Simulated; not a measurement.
**Run report: Ti, geometry relaxation (part 1 of 2)**

- system: Ti (slab, 3 atoms in the cell)
- method: DFT LDA, scalar-relativistic, plane waves, PAW, no spin polarisation

The structure derives from an entry of the Crystallography Open Database. The input holds or restrains some coordinates. Forces given for the steps count only the free coordinates.

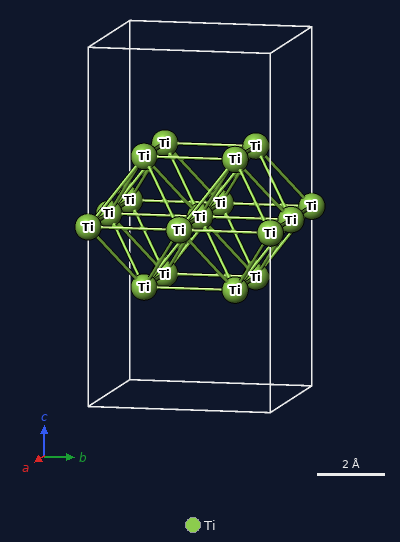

Fig. 1: The input geometry (ball-and-stick view of the 2 × 2 repeat of the cell, with the vacuum cut short, seen slightly off an axis). An atom can appear more than once, as a periodic image.

## The input
```yaml
crystal:
  lattice:
    - [2.8293575038, 0.0, 0.0]
    - [0.0, 2.8293575038, 0.0]
    - [0.0, 0.0, 18.0013157547]
  atoms:
    - { symbol: Ti, position: [0.5, 0.5, 0.3888604642] }
    - { symbol: Ti, position: [0.0, 0.0, 0.5] }
    - { symbol: Ti, position: [0.5, 0.5, 0.6111395358] }
basis:
  ecutwfc: 420
kpoints:
  mp_grid: { grid: [10, 10, 1] }
hamiltonian:
  xc: lda
scf:
  occupations: { method: gaussian, width: 0.1 }
output:
  forces: true
  eigenvalues: true
relax:
  adjacent_minimum: "off"
  f_tol: 0.03
  max_steps: 50
  constraints: [{ sites: [0] }]
efield:
  axis: 3
  dipole_correction: true
  ramp_width: 0.04
```

Run as:
```bash
dft run input.yaml --threads 1 --pin off --max-ram 3072MiB --backend cpu --events-out ev --progress --plain --runs-dir out
```

## Log
```
Engine: dft, x86_64-unknown-linux-gnu
Pseudopotentials: kind: paw
Pseudopotential: Ti, paw, valence charge 12, recommended cutoff 420 eV (normal), Ti.paw
Functional definition: SPW92
  exchange = slater_x
  correlation = pw_c
Crystal: 3 atoms, lattice volume = 144.105 Å³
Basis set: ecut = 420 eV, 2849 PW (Γ)
Bands: 22, of which v1, the nominal top of the filled ones, is band 18 counted from 1 (17 counted from 0)
Symmetry: 8 space group operations
k-points: 21 of 100
Non-local potential: Ti, projectors of the file, l = 0: 3, l = 1: 2, l = 2: 3, l = 3: 1
PAW form: soft (Blöchl's): semilocal exchange-correlation on the pseudo side does not see the compensation charge
PAW frozen core: Ti, regenerated for the run's functional, and the local potential with it (the file was generated under x = pbe(κ = 0.804, μ = 0.2195149727645171), c = pbe(β = 0.06672455060314922))
PAW one-centre angular grid: Ti, 590 points (default); XC on 64 Gauss nodes
Initial density: superposition of atomic densities (neutral atoms: chi_scale 0, normalization atom), corrected by the library's trained network
Initial wavefunctions: pseudopotential atomic-orbital guess
Functional: x = slater, c = lda
SCF iter   1: F=—  HF=-7348.798506 eV  |F-HF|=—  |Δ(HF+E_count)|=         —  Δρ=5.62e-3  dr2=7.77e-2  ethr=1.77e-3  p=0.000 e·Å  D=7.17e-14 V/Å  ΔV_dip=-0.00 eV  dr2_dipole=4.71e-6  V_vac-E_F(+/−)=4.08/4.08 eV  ⟨swp⟩=6.8  Hψ=2243  notcnv=0
efield: sawtooth ramp at fractional position 0.9800 (placed from the atoms, in the widest stretch of the axis that holds none; the zero of the levels goes with the place), width 0.0400; the density the first Hamiltonian is built on has a dipole p = 0.000 e·Å; the dipole correction subtracts the counter field D = 7.17e-14 V/Å, which shifts the + side's vacuum level by -0.00 eV against the − side's; the planar-averaged density in the ramp window peaks in size at 1.5e-4 e/Å³
preconditioner: auto → LDOS  [metal: Δε(μ)=0.019 eV  Ē_g=2.234 eV  σ=0.100 eV  W_gap=0.11  n_scr=12 (ndim 8)  ℏωp=10.7 eV  f_vac=0.545  D(μ)=6.67/eV (n_scr^D=60)  β→1.0]
SCF iter   2: F=—  HF=-7348.799206 eV  |F-HF|=—  |Δ(HF+E_count)|=   7.00e-4  Δρ=3.87e-3  dr2=4.29e-2  ethr=2.16e-4  p=0.000 e·Å  D=2.87e-5 V/Å  ΔV_dip=-0.00 eV  dr2_dipole=1.17e-5  V_vac-E_F(+/−)=4.29/4.29 eV  ⟨swp⟩=2.0  Hψ=795  notcnv=0
SCF iter   3: F=—  HF=-7348.796222 eV  |F-HF|=—  |Δ(HF+E_count)|=   2.98e-3  Δρ=1.38e-3  dr2=4.88e-3  ethr=1.19e-4  p=-0.000 e·Å  D=-5.75e-6 V/Å  ΔV_dip=0.00 eV  dr2_dipole=2.80e-7  V_vac-E_F(+/−)=4.29/4.29 eV  ⟨swp⟩=2.0  Hψ=644  notcnv=0
SCF iter   4: F=—  HF=-7348.796056 eV  |F-HF|=—  |Δ(HF+E_count)|=   1.66e-4  Δρ=3.05e-4  dr2=1.69e-4  ethr=1.36e-5  p=-0.000 e·Å  D=-1.14e-5 V/Å  ΔV_dip=0.00 eV  dr2_dipole=2.28e-7  V_vac-E_F(+/−)=4.32/4.32 eV  ⟨swp⟩=2.0  Hψ=571  notcnv=0
SCF iter   5: F=—  HF=-7348.796093 eV  |F-HF|=—  |Δ(HF+E_count)|=   3.66e-5  Δρ=1.17e-4  dr2=3.00e-5  ethr=4.69e-7  p=-0.000 e·Å  D=-5.14e-6 V/Å  ΔV_dip=0.00 eV  dr2_dipole=4.20e-9  V_vac-E_F(+/−)=4.33/4.33 eV  ⟨swp⟩=2.5  Hψ=606  notcnv=0
SCF iter   6: F=-7348.796099 eV  HF=-7348.796099 eV  |F-HF|=5.38e-7  |Δ(HF+E_count)|=   6.21e-6  Δρ=3.50e-5  dr2=3.04e-6  ethr=6.25e-8  p=-0.000 e·Å  D=-1.67e-6 V/Å  ΔV_dip=0.00 eV  dr2_dipole=7.46e-9  V_vac-E_F(+/−)=4.34/4.34 eV  ⟨swp⟩=8.2  Hψ=1981  notcnv=0
SCF 1 converged in 6 iterations: F = -7348.796099 eV  dr2 = 3.04e-6
  greatest PAW one-centre occupation: 0.999 electrons in one spin orbital (limit 2), on the Ti atom at site 1 (counted from 0), in its partial waves of l = 0
relax step   1: F+E_penalty+E_count = -7348.79609938 eV  Δ(F+E_penalty+E_count) = +0.000e0 eV  max|allowed force component| = 6.085e-1 eV/Å  Δτ_max = 0.0000 Å  (6 SCF iters, dr2 threshold 2.25e-5 eV, accepted)
Initial density: handed on by an earlier stage of this run
Initial wavefunctions: those handed on with the density
SCF iter   1: F=—  HF=-7349.082563 eV  |F-HF|=—  |Δ(HF+E_count)|=         —  Δρ=2.29e-2  dr2=6.78e0  ethr=3.10e-3  p=-0.000 e·Å  D=-1.48e-6 V/Å  ΔV_dip=0.00 eV  dr2_dipole=2.00e0  V_vac-E_F(+/−)=4.42/4.42 eV  ⟨swp⟩=5.4  Hψ=1618  notcnv=0
efield: sawtooth ramp at fractional position 0.9800 (handed on by an earlier solve), width 0.0400; the density the first Hamiltonian is built on has a dipole p = -0.000 e·Å; the dipole correction subtracts the counter field D = -1.48e-6 V/Å, which shifts the + side's vacuum level by +0.00 eV against the − side's; the planar-averaged density in the ramp window peaks in size at 6.5e-6 e/Å³
preconditioner: auto → LDOS  [metal: Δε(μ)=0.024 eV  Ē_g=2.412 eV  σ=0.100 eV  W_gap=0.14  n_scr=12 (ndim 8)  ℏωp=10.7 eV  f_vac=0.562  D(μ)=5.93/eV (n_scr^D=50)  β→1.0]
SCF iter   2: F=—  HF=-7349.031189 eV  |F-HF|=—  |Δ(HF+E_count)|=   5.14e-2  Δρ=2.04e-2  dr2=5.70e0  ethr=3.10e-3  p=0.035 e·Å  D=4.41e-2 V/Å  ΔV_dip=-0.79 eV  dr2_dipole=2.62e0  V_vac-E_F(+/−)=3.65/4.44 eV  ⟨swp⟩=2.2  Hψ=836  notcnv=0
SCF iter   3: F=—  HF=-7348.870416 eV  |F-HF|=—  |Δ(HF+E_count)|=   1.61e-1  Δρ=2.67e-3  dr2=1.21e-2  ethr=3.10e-3  p=0.004 e·Å  D=4.56e-3 V/Å  ΔV_dip=-0.08 eV  dr2_dipole=1.21e-4  V_vac-E_F(+/−)=4.25/4.33 eV  ⟨swp⟩=2.0  Hψ=611  notcnv=0
SCF iter   4: F=—  HF=-7348.870337 eV  |F-HF|=—  |Δ(HF+E_count)|=   7.88e-5  Δρ=9.46e-4  dr2=4.99e-3  ethr=3.36e-5  p=0.003 e·Å  D=3.16e-3 V/Å  ΔV_dip=-0.06 eV  dr2_dipole=1.65e-3  V_vac-E_F(+/−)=4.27/4.33 eV  ⟨swp⟩=2.9  Hψ=923  notcnv=0
SCF iter   5: F=—  HF=-7348.870245 eV  |F-HF|=—  |Δ(HF+E_count)|=   9.20e-5  Δρ=2.82e-4  dr2=1.69e-4  ethr=1.39e-5  p=0.000 e·Å  D=5.78e-4 V/Å  ΔV_dip=-0.01 eV  dr2_dipole=4.24e-5  V_vac-E_F(+/−)=4.30/4.31 eV  ⟨swp⟩=1.6  Hψ=489  notcnv=0
SCF iter   6: F=—  HF=-7348.870275 eV  |F-HF|=—  |Δ(HF+E_count)|=   3.05e-5  Δρ=1.35e-4  dr2=7.93e-5  ethr=4.71e-7  p=0.000 e·Å  D=6.10e-5 V/Å  ΔV_dip=-0.00 eV  dr2_dipole=2.06e-5  V_vac-E_F(+/−)=4.30/4.30 eV  ⟨swp⟩=2.2  Hψ=666  notcnv=0
SCF iter   7: F=-7348.870278 eV  HF=-7348.870283 eV  |F-HF|=4.90e-6  |Δ(HF+E_count)|=   7.71e-6  Δρ=5.24e-5  dr2=9.92e-6  ethr=6.43e-8  p=0.000 e·Å  D=9.59e-6 V/Å  ΔV_dip=-0.00 eV  dr2_dipole=1.20e-6  V_vac-E_F(+/−)=4.29/4.29 eV  ⟨swp⟩=6.7  Hψ=2111  notcnv=0
SCF 2 converged in 7 iterations: F = -7348.870278 eV  dr2 = 9.92e-6
relax step   2: F+E_penalty+E_count = -7348.87027805 eV  Δ(F+E_penalty+E_count) = -7.418e-2 eV  max|allowed force component| = 2.297e-1 eV/Å  Δτ_max = 0.1982 Å  (7 SCF iters, dr2 threshold 2.31e-5 eV, accepted)
SCF iter   1: F=—  HF=-7348.919414 eV  |F-HF|=—  |Δ(HF+E_count)|=         —  Δρ=1.22e-2  dr2=2.83e0  ethr=3.10e-3  p=0.000 e·Å  D=9.39e-6 V/Å  ΔV_dip=-0.00 eV  dr2_dipole=1.15e0  V_vac-E_F(+/−)=4.31/4.31 eV  ⟨swp⟩=3.4  Hψ=1199  notcnv=0
efield: sawtooth ramp at fractional position 0.9800 (handed on by an earlier solve), width 0.0400; the density the first Hamiltonian is built on has a dipole p = 0.000 e·Å; the dipole correction subtracts the counter field D = 9.39e-6 V/Å, which shifts the + side's vacuum level by -0.00 eV against the − side's; the planar-averaged density in the ramp window peaks in size at 5.8e-6 e/Å³
preconditioner: auto → LDOS  [metal: Δε(μ)=0.023 eV  Ē_g=2.376 eV  σ=0.100 eV  W_gap=0.13  n_scr=12 (ndim 8)  ℏωp=10.7 eV  f_vac=0.564  D(μ)=5.80/eV (n_scr^D=50)  β→1.0]
SCF iter   2: F=—  HF=-7348.890635 eV  |F-HF|=—  |Δ(HF+E_count)|=   2.88e-2  Δρ=6.33e-3  dr2=7.34e-1  ethr=3.10e-3  p=0.012 e·Å  D=1.49e-2 V/Å  ΔV_dip=-0.27 eV  dr2_dipole=3.69e-1  V_vac-E_F(+/−)=4.09/4.36 eV  ⟨swp⟩=1.3  Hψ=638  notcnv=0
SCF iter   3: F=—  HF=-7348.879118 eV  |F-HF|=—  |Δ(HF+E_count)|=   1.15e-2  Δρ=7.47e-4  dr2=1.09e-3  ethr=2.04e-3  p=0.004 e·Å  D=5.15e-3 V/Å  ΔV_dip=-0.09 eV  dr2_dipole=1.84e-5  V_vac-E_F(+/−)=4.22/4.31 eV  ⟨swp⟩=1.1  Hψ=466  notcnv=0
SCF iter   4: F=—  HF=-7348.878503 eV  |F-HF|=—  |Δ(HF+E_count)|=   6.15e-4  Δρ=2.48e-4  dr2=3.05e-4  ethr=3.02e-6  p=0.003 e·Å  D=3.61e-3 V/Å  ΔV_dip=-0.06 eV  dr2_dipole=1.53e-4  V_vac-E_F(+/−)=4.23/4.30 eV  ⟨swp⟩=2.7  Hψ=732  notcnv=0
SCF iter   5: F=—  HF=-7348.878490 eV  |F-HF|=—  |Δ(HF+E_count)|=   1.34e-5  Δρ=1.18e-4  dr2=6.45e-5  ethr=8.48e-7  p=0.002 e·Å  D=2.00e-3 V/Å  ΔV_dip=-0.04 eV  dr2_dipole=4.46e-5  V_vac-E_F(+/−)=4.25/4.28 eV  ⟨swp⟩=2.0  Hψ=569  notcnv=0
SCF iter   6: F=—  HF=-7348.878495 eV  |F-HF|=—  |Δ(HF+E_count)|=   5.21e-6  Δρ=6.85e-5  dr2=1.71e-5  ethr=1.79e-7  p=0.001 e·Å  D=9.87e-4 V/Å  ΔV_dip=-0.02 eV  dr2_dipole=3.09e-7  V_vac-E_F(+/−)=4.26/4.28 eV  ⟨swp⟩=2.6  Hψ=783  notcnv=0
SCF iter   7: F=—  HF=-7348.878495 eV  |F-HF|=—  |Δ(HF+E_count)|=   3.54e-7  Δρ=3.72e-5  dr2=1.03e-5  ethr=4.74e-8  p=0.000 e·Å  D=4.01e-4 V/Å  ΔV_dip=-0.01 eV  dr2_dipole=2.05e-6  V_vac-E_F(+/−)=4.26/4.27 eV  ⟨swp⟩=2.1  Hψ=627  notcnv=0
iter 8 did not close the SCF: its close was put off until two iterations running show no level that it waits for move by more than its bar (scf_convergence_deferred on its scf_iter line)
SCF iter   8: F=-7348.878495 eV  HF=-7348.878495 eV  |F-HF|=1.30e-7  |Δ(HF+E_count)|=   4.07e-7  Δρ=1.43e-5  dr2=4.63e-7  ethr=9.16e-9  p=0.000 e·Å  D=1.37e-4 V/Å  ΔV_dip=-0.00 eV  dr2_dipole=7.21e-9  V_vac-E_F(+/−)=4.27/4.27 eV  ⟨swp⟩=6.0  Hψ=2008  notcnv=0
SCF iter   9: F=-7348.878495 eV  HF=-7348.878495 eV  |F-HF|=2.58e-8  |Δ(HF+E_count)|=   1.14e-7  Δρ=5.65e-6  dr2=4.69e-8  ethr=1.29e-9  p=0.000 e·Å  D=4.97e-5 V/Å  ΔV_dip=-0.00 eV  dr2_dipole=1.04e-8  V_vac-E_F(+/−)=4.27/4.27 eV  ⟨swp⟩=2.2  Hψ=1518  notcnv=0
SCF 3 converged in 9 iterations: F = -7348.878495 eV  dr2 = 4.69e-8
relax step   3: F+E_penalty+E_count = -7348.87849546 eV  Δ(F+E_penalty+E_count) = -8.217e-3 eV  max|allowed force component| = 3.830e-2 eV/Å  Δτ_max = 0.0521 Å  (9 SCF iters, dr2 threshold 3.30e-6 eV, accepted)
iter 1 solved again at ethr=3.84e-4 eV; its pass at ethr=3.10e-3 eV (dr2=1.38e-1 eV) is discarded
```

Time and hardware: the LDA relaxation behind this (3 atoms in its input) took 23 s on one thread of AMD EPYC 7R43 (Zen 3), with a peak memory of 0.4 GiB. The host was shared with other jobs. The program was a development build.
